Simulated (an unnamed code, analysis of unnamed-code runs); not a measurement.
**How often does N try the jump in Al3GaN4 (Pm)?**

Aim: the prefactor of a hop in Al3GaN4 (Pm) (V_N hop (3.1 Å), charge 0) from the modes of the moving atom at the start and at the top of a path found beforehand. Model: a cell of 96 host atoms with 1 N taken out.

Method: plane-wave PAW DFT, PBEsol; finite-difference force constants of the moving atom alone, in the unnamed code.

## 1. Set-up

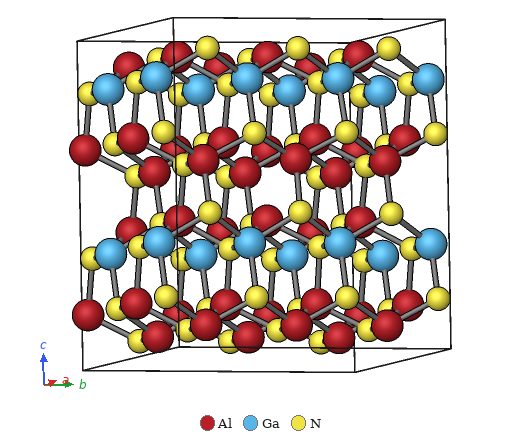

Start, viewed slightly off an axis; aluminium red, gallium blue, nitrogen yellow. Some periodic images of atoms are drawn too.

The cell holds 95 atoms: 36 Al, 12 Ga and 47 N. Cell: a = 10.087 Å, b = 9.390 Å, c = 10.836 Å, α = 90.0°, β = 90.0°, γ = 90.0°. It derives from Al3GaN4 (space group Pm). Nearest the centre at fractional (0.437, 0.500, 0.502): Al66 at 1.08 Å, N23 at 1.58 Å, Al25 at 2.06 Å, Al75 at 2.37 Å, Al90 at 2.48 Å, N48 at 2.61 Å, N84 at 2.62 Å, N32 at 2.69 Å.

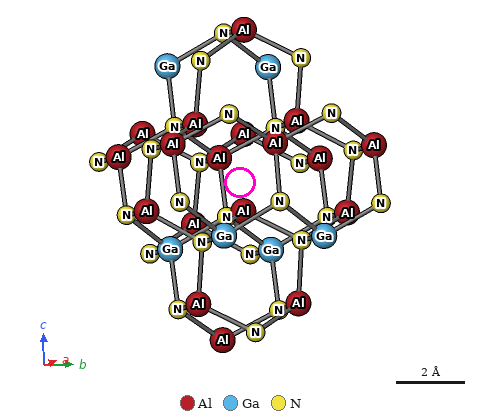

The atoms within 5 Å of the centre. A ring marks the middle of the ideal hop wherever no atom is near it.

The cell's shortest repeat is 9.4 Å.

## 2. Vibrations of the moving atom at the start point

Harmonic transition-state theory takes the prefactor from the modes at the minimum and at the top. Only the moving atom is displaced, by 0.02 Å, which takes six displaced runs and a reference; the host's atoms are held.

The input, q0_M1.start.modes/input.yaml:

```yaml
crystal:
  lattice:
    - [10.08692303, 0.0, 0.00025291]
    - [0.0, 9.39015873, 0.0]
    - [-0.00644803, 0.0, 10.83602103]
  atoms:
    - { symbol: Al, position: [0.24997725, 0.16607918, 0.08276152] }
    - { symbol: Al, position: [-5.233e-05, 0.16634677, 0.41707623] }
    - { symbol: Al, position: [0.00043252, 0.00010387, 0.16565025] }
    - { symbol: Ga, position: [0.24985315, -0.00084011, 0.33256469] }
    - { symbol: "N", position: [0.05571323, -3.924e-05, 0.33287311] }
    - { symbol: "N", position: [0.06100871, 0.16670112, 0.08310512] }
    - { symbol: "N", position: [0.3120305, 0.16602194, 0.4196058] }
    - { symbol: "N", position: [0.31154399, -0.00024328, 0.16251573] }
    - { symbol: Al, position: [0.2492576, 0.16537478, 0.58301809] }
    - { symbol: Al, position: [-7.758e-05, 0.16725026, 0.916998] }
    - { symbol: Al, position: [0.00170885, 5.033e-05, 0.66577691] }
    - { symbol: Ga, position: [0.2500118, -0.00018096, 0.83260674] }
    - { symbol: "N", position: [0.05605855, 0.00043061, 0.83314779] }
    - { symbol: "N", position: [0.06048869, 0.16720467, 0.58332853] }
    - { symbol: "N", position: [0.31276455, 0.16653702, 0.91933869] }
    - { symbol: "N", position: [0.31243897, -0.00083781, 0.66268294] }
    - { symbol: Al, position: [0.25000657, 0.49975776, 0.08333119] }
    - { symbol: Al, position: [-0.00054707, 0.50023066, 0.41844333] }
    - { symbol: Al, position: [0.00012091, 0.33342678, 0.16539922] }
    - { symbol: Ga, position: [0.24782252, 0.33172916, 0.33186532] }
    - { symbol: "N", position: [0.05378828, 0.33350356, 0.3331148] }
    - { symbol: "N", position: [0.06110188, 0.50025199, 0.08355382] }
    - { symbol: "N", position: [0.30881783, 0.49945636, 0.41758446] }
    - { symbol: "N", position: [0.31106995, 0.33263694, 0.16232955] }
    - { symbol: Al, position: [0.25161348, 0.49839704, 0.58237442] }
    - { symbol: Al, position: [0.00103146, 0.50054698, 0.91724668] }
    - { symbol: Al, position: [0.00039732, 0.3346279, 0.66539446] }
    - { symbol: Ga, position: [0.24900026, 0.33294629, 0.83300303] }
    - { symbol: "N", position: [0.05474892, 0.33380251, 0.83288744] }
    - { symbol: "N", position: [0.06227209, 0.50099178, 0.58379107] }
    - { symbol: "N", position: [0.31309092, 0.49920405, 0.91990763] }
    - { symbol: "N", position: [0.30907835, 0.33176315, 0.66338884] }
    - { symbol: Al, position: [0.25031527, 0.83287784, 0.08329856] }
    - { symbol: Al, position: [0.00091804, 0.83348178, 0.41742465] }
    - { symbol: Al, position: [-0.00028408, 0.66664321, 0.1659788] }
    - { symbol: Ga, position: [0.24832502, 0.66645629, 0.33188118] }
    - { symbol: "N", position: [0.05402147, 0.66654777, 0.33318069] }
    - { symbol: "N", position: [0.0613562, 0.83315484, 0.08384704] }
    - { symbol: "N", position: [0.31311837, 0.83228756, 0.41888236] }
    - { symbol: "N", position: [0.31174909, 0.66628916, 0.16264219] }
    - { symbol: Al, position: [0.25350027, 0.83186337, 0.58286638] }
    - { symbol: Al, position: [0.0015955, 0.83358353, 0.91748537] }
    - { symbol: Al, position: [0.0048344, 0.66840083, 0.66647192] }
    - { symbol: Ga, position: [0.25296478, 0.66591988, 0.83234568] }
    - { symbol: "N", position: [0.05883651, 0.66704467, 0.8335199] }
    - { symbol: "N", position: [0.0646487, 0.83396932, 0.58310253] }
    - { symbol: "N", position: [0.31322264, 0.83343, 0.91973279] }
    - { symbol: "N", position: [0.3183769, 0.6636505, 0.66160057] }
    - { symbol: Al, position: [0.74992069, 0.16703509, 0.08307147] }
    - { symbol: Al, position: [0.50024924, 0.16580809, 0.41702668] }
    - { symbol: Al, position: [0.50047492, 6.52e-06, 0.16534594] }
    - { symbol: Ga, position: [0.74932243, -1.774e-05, 0.3329722] }
    - { symbol: "N", position: [0.55527171, -0.00178001, 0.3326651] }
    - { symbol: "N", position: [0.56101472, 0.16612009, 0.08064623] }
    - { symbol: "N", position: [0.81249864, 0.16655539, 0.41979951] }
    - { symbol: "N", position: [0.81146818, 0.00056307, 0.16309569] }
    - { symbol: Al, position: [0.75071328, 0.16763071, 0.58325973] }
    - { symbol: Al, position: [0.5004723, 0.16778439, 0.91420794] }
    - { symbol: Al, position: [0.50113255, -0.00078043, 0.66612286] }
    - { symbol: Ga, position: [0.7505495, 0.00042517, 0.83310223] }
    - { symbol: "N", position: [0.55637362, -0.00025277, 0.83300421] }
    - { symbol: "N", position: [0.56271893, 0.16333579, 0.58265484] }
    - { symbol: "N", position: [0.81197573, 0.16823105, 0.91933265] }
    - { symbol: "N", position: [0.81302212, 0.00173844, 0.66329134] }
    - { symbol: Al, position: [0.74995968, 0.49995545, 0.0835742] }
    - { symbol: Al, position: [0.49605915, 0.48874243, 0.41926483] }
    - { symbol: Al, position: [0.50013556, 0.33200664, 0.16322218] }
    - { symbol: Ga, position: [0.74972517, 0.33314412, 0.33320504] }
    - { symbol: "N", position: [0.55653607, 0.32906262, 0.32891514] }
    - { symbol: "N", position: [0.56109176, 0.49906019, 0.08239729] }
    - { symbol: "N", position: [0.80959749, 0.49999601, 0.42339791] }
    - { symbol: "N", position: [0.81154447, 0.3336069, 0.16308452] }
    - { symbol: Al, position: [0.74965651, 0.50832142, 0.58886169] }
    - { symbol: Al, position: [0.50075467, 0.499908, 0.91597168] }
    - { symbol: Al, position: [0.49776742, 0.33331981, 0.65597407] }
    - { symbol: Ga, position: [0.74858571, 0.33497013, 0.8319312] }
    - { symbol: "N", position: [0.55432449, 0.33539576, 0.82665404] }
    - { symbol: "N", position: [0.81300915, 0.50068013, 0.92008005] }
    - { symbol: "N", position: [0.80991143, 0.33636683, 0.66202076] }
    - { symbol: Al, position: [0.75018583, 0.83340594, 0.08450819] }
    - { symbol: Al, position: [0.50077668, 0.83100856, 0.41717867] }
    - { symbol: Al, position: [0.50051249, 0.66438805, 0.16723317] }
    - { symbol: Ga, position: [0.748484, 0.66591581, 0.33460448] }
    - { symbol: "N", position: [0.55421205, 0.66029252, 0.33707857] }
    - { symbol: "N", position: [0.56130901, 0.83219276, 0.08539937] }
    - { symbol: "N", position: [0.81286238, 0.83353376, 0.42005907] }
    - { symbol: "N", position: [0.8105964, 0.66633506, 0.16420801] }
    - { symbol: Al, position: [0.75190984, 0.83538722, 0.58376568] }
    - { symbol: Al, position: [0.50086721, 0.83440748, 0.91902512] }
    - { symbol: Al, position: [0.50971726, 0.66616834, 0.6669032] }
    - { symbol: Ga, position: [0.75115736, 0.66807362, 0.83410161] }
    - { symbol: "N", position: [0.55704478, 0.66829948, 0.83570508] }
    - { symbol: "N", position: [0.56289609, 0.83387388, 0.58287224] }
    - { symbol: "N", position: [0.81362576, 0.83446938, 0.92126909] }
    - { symbol: "N", position: [0.81780995, 0.67292855, 0.66583701] }
  symmetry: { detect: false }
basis:
  ecutwfc: 420
  xc_grid: 2
hamiltonian:
  xc: pbesol
kpoints:
  mp_grid: { grid: [1, 1, 1], shift: [0.25, 0.25, 0.25] }
magnetization:
  spin_polarized: true
  initial_magnetization: 1
  spin_locking: { lock_magnetization: hard }
scf:
  occupations: { method: fixed }
  max_iter: 150
phonons:
  supercell: [1, 1, 1]
  displaced_sites: [22]
  amplitude: 0.02
```

Started as:

```console
dft run input.yaml --threads 32 --pin off --max-ram 84787MiB --backend cuda --events-out ev --progress --plain --runs-dir out --max-vram 78GiB
```

Numbers of over 12 decimals in the logs are rounded to 6 here.

Log:

```text
[... repeated set-up lines and file paths are left out, and long positions are rounded to six places ...]
Engine: dft, aarch64-unknown-linux-gnu
Pseudopotentials: kind: paw
Pseudopotential: Al, paw, valence charge 3, recommended cutoff 420 eV (normal), Al.paw
Pseudopotential: Ga, paw, valence charge 13, recommended cutoff 420 eV (normal), Ga.paw
Pseudopotential: N, paw, valence charge 5, recommended cutoff 420 eV (normal), N.paw
Functional definition: PBEsol
  exchange = pbesol_x
  correlation = pbesol_c
Crystal: 95 atoms, lattice volume = 1026.364 Å³
Basis set: ecut = 420 eV, 20007 PW (Γ), exchange–correlation on 144×128×150 points (8 copies of the dense FFT grid, shifted against one another)
Bands: 345, of which v1, the nominal top of the filled ones, is band 250 counted from 1 (249 counted from 0)
Symmetry: 1 space group operations
k-points: 1
Non-local potential: Al, projectors of the file, l = 0: 2, l = 1: 2, l = 2: 1
Non-local potential: Ga, projectors of the file, l = 0: 2, l = 1: 2, l = 2: 3, l = 3: 1
Non-local potential: N, projectors of the file, l = 0: 2, l = 1: 2, l = 2: 1
PAW form: soft (Blöchl's): semilocal exchange-correlation on the pseudo side does not see the compensation charge
PAW frozen core: Al, regenerated for the run's functional, and the local potential with it (the file was generated under x = pbe(κ = 0.804, μ = 0.219515), c = pbe(β = 0.066725))
PAW frozen core: Ga, regenerated for the run's functional, and the local potential with it (the file was generated under x = pbe(κ = 0.804, μ = 0.219515), c = pbe(β = 0.066725))
PAW frozen core: N, regenerated for the run's functional, and the local potential with it (the file was generated under x = pbe(κ = 0.804, μ = 0.219515), c = pbe(β = 0.066725))
PAW one-centre angular grid: Al, 110 points (default); XC on 64 Gauss nodes
PAW one-centre angular grid: Ga, 590 points (default); XC on 64 Gauss nodes
PAW one-centre angular grid: N, 110 points (default); XC on 64 Gauss nodes
Initial density: superposition of atomic densities (chi_scale 0.1, normalization cell, long waves kept (reshape's long-wave potential 0.27 eV rms))
Starting moments: Σ|m| = 1 μB on 95 of 95 sites
Initial wavefunctions: pseudopotential atomic-orbital guess
[...]
Functional: x = pbesol(κ = 0.804, μ = 0.123457), c = pbesol(β = 0.046)
SCF 1 converged in 11 iterations: F = -81703.834098 eV  dr2 = 1.36e-8
  greatest PAW one-centre occupation: 0.996 electrons in one spin orbital (limit 2), on the Ga atom at site 35 (counted from 0), in its partial waves of l = 2
a single point of the input's cell can leave the moments in the input for a lower state (scf.lower_state_search): this run first made a single point of its cell. [...]
[...]
Stability of the state it starts from, as read at its close in the collinear treatment: not read negative (Ritz values of 1 − χ₀K, real part plus size of imaginary part, from 1.0 to 1.1, by its mixing steps under no symmetry); [...]
Starting moments: Σ|m| = 1 μB on 95 of 95 sites; this step starts from the density that it was given
[...]
iter 1 solved again at ethr=3.47e-8 eV; its pass at ethr=3.10e-3 eV (dr2=1.73e-4 eV) is discarded
SCF iter   1: F=—  HF=-81703.833359 eV  |F-HF|=—  |Δ(HF+E_count)|=         —  Δρ=6.87e-7 (↑6.84e-7 ↓6.87e-7)  dr2=1.41e-8  dr2_m=5.67e-11  M=1.000 μB ∫|m|=1.075 μB  β_m=0.30  ethr=3.47e-8  ⟨swp⟩=3.5  Hψ=4091  notcnv=0  defer=186
eigensolver tolerance schedule: the retry pair's looser diagonalisation over-reported the residual by 12280.28 of it (diagonalisation noise at 0.16 of the residual, at the tolerance the schedule requests for it); [...]
preconditioner: auto → Resta (q_TF=auto, 2.419 Å⁻¹)  ε∞=4.2  [insulator: Δε(μ)=0.871 eV  Ē_g=14.545 eV  n_scr=252 (ndim 8)  ℏωp=25.9 eV  f_vac=0.000  ε∞_Penn≈4.2]
spin=Collinear: Resta preconditioning applied to the charge; magnetization (m = ρ↑ − ρ↓) channel mixes plain (no charge-response kernel on spin).
[...]
SCF 2 converged in 4 iterations: F = -81703.834098 eV  dr2 = 1.52e-10
[...]
SCF 3 converged in 9 iterations: F = -81703.830341 eV  dr2 = 4.64e-11
[...]
SCF 4 converged in 6 iterations: F = -81703.830319 eV  dr2 = 4.52e-11
[...]
SCF 5 converged in 9 iterations: F = -81703.830155 eV  dr2 = 1.76e-11
[...]
SCF 6 converged in 6 iterations: F = -81703.830054 eV  dr2 = 3.11e-11
[...]
SCF 7 converged in 9 iterations: F = -81703.829954 eV  dr2 = 5.48e-11
[...]
SCF 8 converged in 6 iterations: F = -81703.830042 eV  dr2 = 4.26e-11
SCF converged after 4 iterations
[...]
k-point 0 ↓: bands = ["-7.5442", "-7.2241", "-7.1718", "-7.1102", [... 54 left out ...] "-5.1870", "-5.1771", "-5.1760", "-5.1"]
--- Phonons: 6 displaced members + reference (amplitude 0.02 Å, Σ member SCF iterations 45) ---
  symmetry images taken by strict's conditions (phonons.symmetry_images: auto; settled by no image being taken that strict refuses)
  force constants formed among 1 of 95 sites (N 22); the other 94 at rest. The modes move the named sites alone.
  the frequencies, the zero-point energy and the sums are of the block with the acoustic sum rule laid on its rows. Row sums over every site: 1.7e-4 eV/Å² at the most
  transpose residual: 3.8e-3 eV/Å²
  largest component of a force at the reference: 5.3e-3 eV/Å on a named site, 1.3e-2 eV/Å on a site at rest
  frequencies among the named sites at Γ of the cell (cm⁻¹): 597.55 625.32 635.41
  unstable modes among the named sites: 0
  frequencies as built, with no sum rule (cm⁻¹): 597.55 625.32 635.41
  zero-point energy: 0.115199 eV/cell   skipped modes (ω ≤ 0): 0
  not written: the harmonic force-constant file, the file of eigenvectors (these modes' are written with the force constants), the density of states and the dispersion, which are of every site
```

Elapsed: 5.7 s, on 1 × NVIDIA GB200 with 32 threads of Arm Neoverse V2, shared host; peak memory 2.4 GiB; 24 s of CPU time.

This step gave:

| Property | Result |
| --- | --- |
| free energy | -81703.8341 eV |
| total moment | 1 μB |
| integral of the absolute spin density | 1.080 μB |
| spin contamination | 0.004106 |
| frequencies of moving atom | 597.6, 625.3, 635.4 cm⁻¹ (negative: imaginary) |

The three modes are 598, 625 and 635 cm⁻¹: all real, a minimum for this atom with the others held.

(Continued in part 2 of 2.)

[Logs are printed without paths, hosts, clocks, repeated set-up lines and the standing remarks that a program may print on its own settings, such as how far it seeks lower states.]

[Hosts, paths, dates, database ids (printed as entryN), source tags and the programs' standing remarks are cut or masked in the printed files.]
